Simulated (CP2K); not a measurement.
System: BiTe (space group Fm-3m).

Calculation (CP2K 2026.2): DFT in Gaussian orbitals with a plane-wave density, no spin polarisation; energies at scaled volumes of the given cell, shape and fractions fixed, counted from the fit's minimum, third-order Birch-Murnaghan fit. All runs: no spin polarisation.

k mesh 7×7×7; occupations Fermi–Dirac; density cutoff 6123 eV.

Settings that differ: PBEsol: potentials GTH-PBE-with-UZH-TZVP-basis, smearing width 0.0259 eV; LDA: potentials GTH-PADE-with-UZH-TZVP-basis, smearing width 0.05 eV.

What does the calculation give for the energy against volume, with one curve for each functional? The cases: PBEsol; LDA.

The fitted equilibrium volumes, smallest first, are LDA 32.288, PBEsol 34.067 Å³/atom. The fitted bulk moduli, smallest first, are PBEsol 49.6, LDA 54.9 GPa.

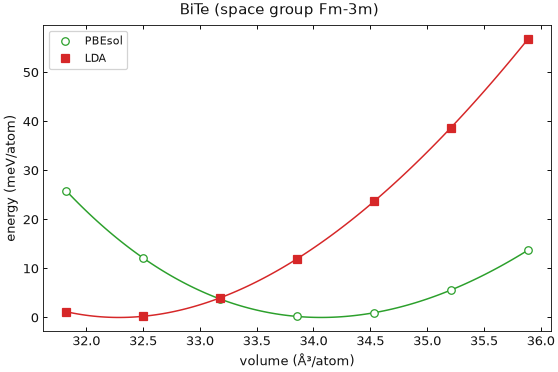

Limits of the calculation: spin-orbit coupling left out, heavy elements.

Wall times with 2 atoms in the input: LDA equation of state, 2.9 min; PBEsol equation of state, 3.6 min. They ran on one thread of AMD EPYC 7R43 (Zen 3). Each time covers all that its run computed. The hosts were shared with other jobs.
